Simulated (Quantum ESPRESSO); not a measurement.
# Monolayer GaS: surface electronic structure, part 8 of 9

Aim: the bands that angle-resolved photoemission would see on monolayer GaS, and the vacuum level.

Quantum ESPRESSO 7.5; DFT, PBE, plane waves, ultrasoft GBRV pseudopotentials, scalar-relativistic (the session's first sound run).

So far. Step 2 (The crystal that the slab is cut from: self-consistent …): At this level the gap is 1.58 eV on the k-mesh of the self-consistent run, which can miss the band edges.

## Step 10: With spin–orbit coupling: self-consistent run

This step: DFT, PBE, plane waves, norm-conserving PseudoDojo pseudopotentials, with spin-orbit coupling (Quantum ESPRESSO 7.5).

Spin–orbit coupling splits and shifts levels of heavy atoms, so the bands are solved again with spinors.

scf.in

```
&control
  calculation = 'scf'
  prefix = 'pes'
  outdir = './tmp'
  pseudo_dir = './pp'
  tprnfor = .true.
/
&system
  ibrav = 0
  nat = 4
  ntyp = 2
  ecutwfc = 80.0
  ecutrho = 320.0
  occupations = 'smearing'
  nbnd = 54
  smearing = 'fd'
  degauss = 0.00147
  noncolin = .true.
  lspinorb = .true.
/
&electrons
  conv_thr = 4e-09
  mixing_beta = 0.3
  electron_maxstep = 120
  mixing_mode = 'local-TF'
/
ATOMIC_SPECIES
S 32.0600 S.upf
Ga 69.7230 Ga.upf
CELL_PARAMETERS angstrom
 3.584067410 0.000000000 0.000000000
 -1.792033710 3.103893430 0.000000000
 0.000000000 0.000000000 19.650000000
ATOMIC_POSITIONS crystal
S 0.666666670 0.333333330 0.618352470
Ga 0.333333330 0.666666670 0.562423540
Ga 0.333333330 0.666666670 0.437576460
S 0.666666670 0.333333330 0.381647530
K_POINTS automatic
12 12 1 0 0 0
```

Started as:

```bash
OMP_NUM_THREADS=1 mpirun -n 8 pw.x -nk 8 -in scf.in > scf.out
```

What it wrote:

```text
[banner, memory and clock lines left out]
Program PWSCF v.7.5 starts

          URL

     Message from routine setup:
     using ibrav=0 with symmetry is DISCOURAGED, use correct ibrav instead

     G-vector sticks info

     bravais-lattice index     =            0
     lattice parameter (alat)  =       6.7729  a.u.
     unit-cell volume          =    1475.1702 (a.u.)^3
     number of atoms/cell      =            4
     number of atomic types    =            2
     number of electrons       =        38.00
     number of Kohn-Sham states=           54
     kinetic-energy cutoff     =      80.0000  Ry
     charge density cutoff     =     320.0000  Ry
     scf convergence threshold =      4.0E-09
     mixing beta               =       0.3000
     number of iterations used =            8  local-TF  mixing
     Exchange-correlation= PBE
                           (   1   4   3   4   0   0   0)
     Non magnetic calculation with spin-orbit

     celldm(1)=   6.772906  celldm(2)=   0.000000  celldm(3)=   0.000000
     celldm(4)=   0.000000  celldm(5)=   0.000000  celldm(6)=   0.000000

     crystal axes: (cart. coord. in units of alat)
               a(1) = (   1.000000   0.000000   0.000000 )
               a(2) = (  -0.500000   0.866025   0.000000 )
               a(3) = (   0.000000   0.000000   5.482598 )

     reciprocal axes: (cart. coord. in units 2 pi/alat)
               b(1) = (  1.000000  0.577350 -0.000000 )
               b(2) = (  0.000000  1.154701  0.000000 )
               b(3) = (  0.000000 -0.000000  0.182395 )

     PseudoPot. # 1 for S  read from file:
     ./pp/S.upf
     Pseudo is Norm-conserving + core correction, Zval =  6.0
     Generated using ONCVPSP code by D. R. Hamann
     Using radial grid of 1146 points, 10 beta functions with:
                l(1) =   0
                l(2) =   0
                l(3) =   1
                l(4) =   1
                l(5) =   1
                l(6) =   1
                l(7) =   2
                l(8) =   2
                l(9) =   2
               l(10) =   2

     PseudoPot. # 2 for Ga read from file:
     ./pp/Ga.upf
     Pseudo is Norm-conserving + core correction, Zval = 13.0
     Generated using ONCVPSP code by D. R. Hamann
     Using radial grid of 1926 points, 10 beta functions with:
                l(1) =   0
                l(2) =   0
                l(3) =   1
                l(4) =   1
                l(5) =   1
                l(6) =   1
                l(7) =   2
                l(8) =   2
                l(9) =   2
               l(10) =   2

     atomic species   valence    mass     pseudopotential
     S                 6.00    32.06000     S ( 1.00)
     Ga               13.00    69.72300     Ga( 1.00)

     12 Sym. Ops. (no inversion) found

   Cartesian axes

     site n.     atom                  positions (alat units)
         1        S      tau(   1) = (   0.5000000   0.2886751   3.3901779  )
         2        Ga     tau(   2) = (  -0.0000000   0.5773503   3.0835420  )
         3        Ga     tau(   3) = (  -0.0000000   0.5773503   2.3990557  )
         4        S      tau(   4) = (   0.5000000   0.2886751   2.0924199  )

     number of k points=    19  Fermi-Dirac smearing, width (Ry)=  0.0015
                       cart. coord. in units 2pi/alat
        k(    1) = (   0.0000000   0.0000000   0.0000000), wk =   0.0069444
        k(    2) = (   0.0000000   0.0962250   0.0000000), wk =   0.0416667
        k(    3) = (   0.0000000   0.1924501   0.0000000), wk =   0.0416667
        k(    4) = (   0.0000000   0.2886751   0.0000000), wk =   0.0416667
        k(    5) = (   0.0000000   0.3849002   0.0000000), wk =   0.0416667
        k(    6) = (   0.0000000   0.4811252   0.0000000), wk =   0.0416667
        k(    7) = (   0.0000000  -0.5773503   0.0000000), wk =   0.0208333
        k(    8) = (   0.0833333   0.1443376   0.0000000), wk =   0.0416667
        k(    9) = (   0.0833333   0.2405626   0.0000000), wk =   0.0833333
        k(   10) = (   0.0833333   0.3367877   0.0000000), wk =   0.0833333
        k(   11) = (   0.0833333   0.4330127   0.0000000), wk =   0.0833333
        k(   12) = (   0.0833333   0.5292377   0.0000000), wk =   0.0833333
        k(   13) = (   0.1666667   0.2886751   0.0000000), wk =   0.0416667
        k(   14) = (   0.1666667   0.3849002   0.0000000), wk =   0.0833333
        k(   15) = (   0.1666667   0.4811252   0.0000000), wk =   0.0833333
        k(   16) = (   0.1666667   0.5773503   0.0000000), wk =   0.0416667
        k(   17) = (   0.2500000   0.4330127   0.0000000), wk =   0.0416667
        k(   18) = (   0.2500000   0.5292377   0.0000000), wk =   0.0833333
        k(   19) = (   0.3333333   0.5773503   0.0000000), wk =   0.0138889

     Dense  grid:   142597 G-vectors     FFT dimensions: (  40,  40, 216)

     Initial potential from superposition of free atoms

     starting charge      37.9946, renormalised to      38.0000

     negative rho (up, down):  1.140E-05 0.000E+00
     Starting wfcs are   52 randomized atomic wfcs +    2 random wfcs

     per-process dynamical memory:   283.2 Mb

     Self-consistent Calculation

     iteration #  1     ecut=    80.00 Ry     beta= 0.30
     Davidson diagonalization with overlap
     ethr =  1.00E-02,  avg # of iterations =  5.7

     Threshold (ethr) on eigenvalues was too large:
     Diagonalizing with lowered threshold

     Davidson diagonalization with overlap
     ethr =  3.72E-04,  avg # of iterations =  2.3

     total energy              =    -350.19774377 Ry
     estimated scf accuracy    <       0.14037466 Ry

     iteration #  2     ecut=    80.00 Ry     beta= 0.30
     Davidson diagonalization with overlap
     ethr =  3.69E-04,  avg # of iterations =  1.2

     total energy              =    -350.16883700 Ry
     estimated scf accuracy    <       0.07666791 Ry

     iteration #  3     ecut=    80.00 Ry     beta= 0.30
     Davidson diagonalization with overlap
     ethr =  2.02E-04,  avg # of iterations =  6.2

     total energy              =    -350.17985150 Ry
     estimated scf accuracy    <       0.00300335 Ry

     iteration #  4     ecut=    80.00 Ry     beta= 0.30
     Davidson diagonalization with overlap
     ethr =  7.90E-06,  avg # of iterations = 11.3

     total energy              =    -350.18010299 Ry
     estimated scf accuracy    <       0.00064253 Ry

     iteration #  5     ecut=    80.00 Ry     beta= 0.30
     Davidson diagonalization with overlap
     ethr =  1.69E-06,  avg # of iterations =  5.1

     total energy              =    -350.18011398 Ry
     estimated scf accuracy    <       0.00019485 Ry

     iteration #  6     ecut=    80.00 Ry     beta= 0.30
     Davidson diagonalization with overlap
     ethr =  5.13E-07,  avg # of iterations =  2.5

     total energy              =    -350.18009535 Ry
     estimated scf accuracy    <       0.00012283 Ry

     iteration #  7     ecut=    80.00 Ry     beta= 0.30
     Davidson diagonalization with overlap
     ethr =  3.23E-07,  avg # of iterations =  7.3

     total energy              =    -350.18010524 Ry
     estimated scf accuracy    <       0.00010028 Ry

     iteration #  8     ecut=    80.00 Ry     beta= 0.30
     Davidson diagonalization with overlap
     ethr =  2.64E-07,  avg # of iterations =  2.2

     negative rho (up, down):  3.058E-05 0.000E+00

     total energy              =    -350.18009765 Ry
     estimated scf accuracy    <       0.00004862 Ry

     iteration #  9     ecut=    80.00 Ry     beta= 0.30
     Davidson diagonalization with overlap
     ethr =  1.28E-07,  avg # of iterations =  4.8

     negative rho (up, down):  3.243E-07 0.000E+00

     total energy              =    -350.18012072 Ry
     estimated scf accuracy    <       0.00001251 Ry

     iteration # 10     ecut=    80.00 Ry     beta= 0.30
     Davidson diagonalization with overlap
     ethr =  3.29E-08,  avg # of iterations =  5.2

     negative rho (up, down):  3.328E-07 0.000E+00

     total energy              =    -350.18012466 Ry
     estimated scf accuracy    <       0.00000148 Ry

     iteration # 11     ecut=    80.00 Ry     beta= 0.30
     Davidson diagonalization with overlap
     ethr =  3.90E-09,  avg # of iterations =  5.2

     total energy              =    -350.18012521 Ry
     estimated scf accuracy    <       0.00000061 Ry

     iteration # 12     ecut=    80.00 Ry     beta= 0.30
     Davidson diagonalization with overlap
     ethr =  1.60E-09,  avg # of iterations =  2.9

     total energy              =    -350.18012548 Ry
     estimated scf accuracy    <       0.00000008 Ry

     iteration # 13     ecut=    80.00 Ry     beta= 0.30
     Davidson diagonalization with overlap
     ethr =  2.13E-10,  avg # of iterations =  3.0

     total energy              =    -350.18012552 Ry
     estimated scf accuracy    <       0.00000002 Ry

     iteration # 14     ecut=    80.00 Ry     beta= 0.30
     Davidson diagonalization with overlap
     ethr =  5.50E-11,  avg # of iterations =  3.2

     End of self-consistent calculation

          k = 0.0000 0.0000 0.0000 ( 17925 PWs)   bands (ev):

   -15.7706 -15.7706 -15.7214 -15.7214 -15.7103 -15.7103 -15.6977 -15.6977
   -15.2966 -15.2966 -15.2886 -15.2886 -15.2773 -15.2773 -15.2310 -15.2310
   -15.2215 -15.2215 -15.1341 -15.1341 -14.7184 -14.7184 -14.4164 -14.4164
    -7.4024  -7.4024  -4.6931  -4.6931  -2.1955  -2.1955  -2.1237  -2.1237
    -2.1034  -2.1034  -2.0296  -2.0296  -1.5045  -1.5045   1.2683   1.2683
     2.3421   2.3421   3.9872   3.9872   4.1240   4.1240   4.4582   4.4584
     4.5007   4.5007   5.2179   5.2179   5.3376   5.5943

          k = 0.0000 0.0962 0.0000 ( 17899 PWs)   bands (ev):

   -15.7807 -15.7807 -15.7256 -15.7256 -15.7189 -15.7189 -15.6908 -15.6908
   -15.3453 -15.3453 -15.2850 -15.2850 -15.2797 -15.2797 -15.2179 -15.2179
   -15.2054 -15.2054 -15.1324 -15.1324 -14.6198 -14.6198 -14.3337 -14.3337
    -7.3492  -7.3492  -4.6837  -4.6837  -2.6724  -2.6724  -2.5514  -2.5514
    -2.2700  -2.2700  -2.1635  -2.1635  -1.4387  -1.4387   1.6631   1.6631
     2.7236   2.7236   3.7043   3.7043   4.1944   4.1944   4.5491   4.5491
     4.5837   4.5837   5.0987   5.0987   5.6931   5.6931

          k = 0.0000 0.1925 0.0000 ( 17861 PWs)   bands (ev):

   -15.8052 -15.8052 -15.7435 -15.7435 -15.7234 -15.7234 -15.6891 -15.6891
   -15.3858 -15.3858 -15.3037 -15.3037 -15.2789 -15.2789 -15.2124 -15.2124
   -15.1838 -15.1838 -15.1223 -15.1223 -14.3550 -14.3550 -14.1008 -14.1008
    -7.2232  -7.2232  -4.7857  -4.7857  -3.6493  -3.6493  -3.3775  -3.3775
[...]
4.8750   4.8750   5.0872   5.0872   5.9382   5.9385

          k = 0.0000 0.2887 0.0000 ( 17817 PWs)   bands (ev):

[...]
5.3186   5.3186   5.3813   5.3813   6.3911   6.3912

          k = 0.0000 0.3849 0.0000 ( 17813 PWs)   bands (ev):

[...]
5.8949   5.8949   5.9424   5.9424   6.9709   6.9710

          k = 0.0000 0.4811 0.0000 ( 17812 PWs)   bands (ev):

[...]
6.3434   6.3435   6.7662   6.7662   7.1435   7.1436

          k = 0.0000-0.5774 0.0000 ( 17814 PWs)   bands (ev):

[...]
6.4669   6.4669   7.1520   7.1520   7.6672   7.6672

          k = 0.0833 0.1443 0.0000 ( 17879 PWs)   bands (ev):

[...]
4.7948   4.8029   5.0873   5.1063   5.5859   5.5874

          k = 0.0833 0.2406 0.0000 ( 17832 PWs)   bands (ev):

[...]
5.2267   5.2329   5.2441   5.2476   5.7962   5.8261

          k = 0.0833 0.3368 0.0000 ( 17829 PWs)   bands (ev):

[...]
5.5554   5.5589   5.8332   5.8357   6.5024   6.5213

          k = 0.0833 0.4330 0.0000 ( 17811 PWs)   bands (ev):

[...]
6.2977   6.3055   6.4046   6.4065   6.7899   6.8164

          k = 0.0833 0.5292 0.0000 ( 17800 PWs)   bands (ev):

[...]
6.6162   6.6225   6.6714   6.6925   7.3509   7.3524

          k = 0.1667 0.2887 0.0000 ( 17847 PWs)   bands (ev):

[...]
5.0961   5.1003   5.7384   5.7422   6.0177   6.0443

          k = 0.1667 0.3849 0.0000 ( 17822 PWs)   bands (ev):

[...]
5.6549   5.6843   6.4010   6.4057   6.6342   6.6384

          k = 0.1667 0.4811 0.0000 ( 17805 PWs)   bands (ev):

[...]
6.0866   6.0907   6.8957   6.8978   7.0162   7.0179

          k = 0.1667 0.5774 0.0000 ( 17794 PWs)   bands (ev):

[...]
6.0245   6.0386   6.9172   6.9184   7.9517   7.9662

          k = 0.2500 0.4330 0.0000 ( 17828 PWs)   bands (ev):

[...]
6.1336   6.1916   6.6553   6.6753   6.9623   6.9739

          k = 0.2500 0.5292 0.0000 ( 17818 PWs)   bands (ev):

[...]
-3.7867  -3.7728  -2.9961  -2.9821  -2.5755  -2.5629   1.5009   1.5206
     2.4110   2.4366   3.5452   3.5869   4.4863   4.5294   5.3979   5.4208
     6.3016   6.3137   7.2214   7.2226   7.4272   7.4535

          k = 0.3333 0.5774 0.0000 ( 17778 PWs)   bands (ev):

   -15.8989 -15.8730 -15.8469 -15.8226 -15.7310 -15.6978 -15.6788 -15.6762
   -15.4875 -15.3724 -15.3623 -15.3448 -15.2666 -15.2230 -15.2068 -15.1970
   -15.1905 -15.1743 -15.0765 -15.0713 -12.7444 -12.7325 -12.6427 -12.6374
    -7.9158  -7.9010  -7.0502  -7.0271  -5.4902  -5.4808  -5.0949  -5.0948
    -3.5709  -3.5500  -2.9422  -2.9276  -2.7465  -2.7268   1.3396   1.3600
     2.4912   2.5179   3.5765   3.6184   4.3715   4.4189   5.9464   5.9804
     6.9351   6.9563   7.3837   7.4996   7.5070   7.9975

     the Fermi energy is    -0.9137 ev

!    total energy              =    -350.18012552 Ry
     estimated scf accuracy    <          1.2E-09 Ry
     smearing contrib. (-TS)   =      -0.00000000 Ry
     internal energy E=F+TS    =    -350.18012552 Ry

     The total energy is F=E-TS. E is the sum of the following terms:
     one-electron contribution =   -1515.37419275 Ry
     hartree contribution      =     775.17876179 Ry
     xc contribution           =     -96.45056931 Ry
     ewald contribution        =     486.46587475 Ry

     convergence has been achieved in  14 iterations

     Forces acting on atoms (cartesian axes, Ry/au):

     atom    1 type  1   force =     0.00000000    0.00000000    0.00243387
     atom    2 type  2   force =     0.00000000    0.00000000    0.00246997
     atom    3 type  2   force =    -0.00000000    0.00000000   -0.00246997
     atom    4 type  1   force =     0.00000000    0.00000000   -0.00243387

     Total force =     0.004904     Total SCF correction =     0.000199

     XML data file, charge density, pseudopotentials, collected wavefunctions

                                        0.00s GPU  (     280 calls)
```

Elapsed: 2.7 min, on 8 MPI ranks of Arm Neoverse V2, shared host; 22 min of CPU time.

This step gave:

```
free energy       : -4764.4433 eV
Fermi energy      : -0.9137 eV
gap on the k-mesh : 2.570 eV
```

## Step 11: With spin–orbit coupling: planar potential

pp.x writes the bare plus Hartree potential and average.x takes its planar mean, whose flat part in the vacuum is the vacuum level.

pp.in

```
&inputpp
  prefix = 'pes'
  outdir = './tmp'
  filplot = 'v.dat'
  plot_num = 11
/
```

average.in

```
1
v.dat
1.0
400
3
3.779
```

Started as:

```bash
OMP_NUM_THREADS=1 pp.x -in pp.in > pp.out
OMP_NUM_THREADS=1 average.x < average.in > average.out
```

What it wrote:

```text
[banner, memory and clock lines left out]
Program POST-PROC v.7.5 starts

          URL

     ./tmp/pes.save/

     IMPORTANT: XC functional enforced from input :
     Exchange-correlation= PBE
                           (   1   4   3   4   0   0   0)
     Any further DFT definition will be discarded
     Please, verify this is what you really want

     G-vector sticks info

     Calling punch_plot, plot_num =  11
     Writing data to file  v.dat
     Message from routine chdens:
     namelist plot not found or invalid, exiting
```

Run time: 1.6 s. Hardware: 1 MPI rank.

Numbers from this step:

| Item | Value |
| --- | --- |
| ionisation potential, upper face | 6.289 eV |
| upper vacuum level less the lowest empty level (Kohn–Sham affinity) | 3.719 eV |
| ionisation potential, lower face | 6.289 eV |

From the valence-band maximum. Planar mean, electrostatic potential against z:

```tsv
z (Å)	planar mean, electrostatic potential (eV)
0	6.29
2	6.29
4	6.29
6	5.89
8	-7.92
10	2.51
12	-10.4
14	6.15
16	6.29
18	6.29
```

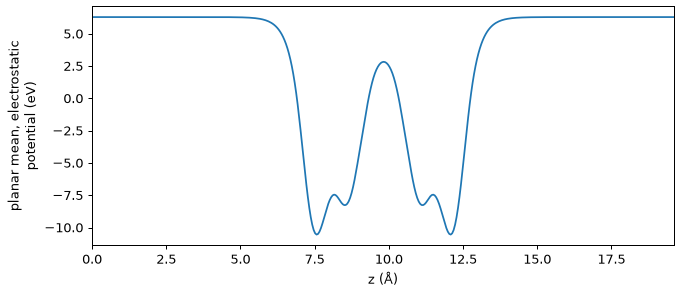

Planar mean, electrostatic potential against z.

(Continued in part 9 of 9.)

[Logs are printed without paths, hosts, clocks, repeated set-up lines and the standing remarks that a program may print on its own settings, such as how far it seeks lower states.]

[Hosts, paths, dates, database ids (printed as entryN), source tags and the programs' standing remarks are cut or masked in the printed files.]

[Maps of the electrostatic potential energy from the unnamed code leave out the sawtooth potential of an applied field or a dipole correction, so their vacuum need not be flat; work functions include it.]
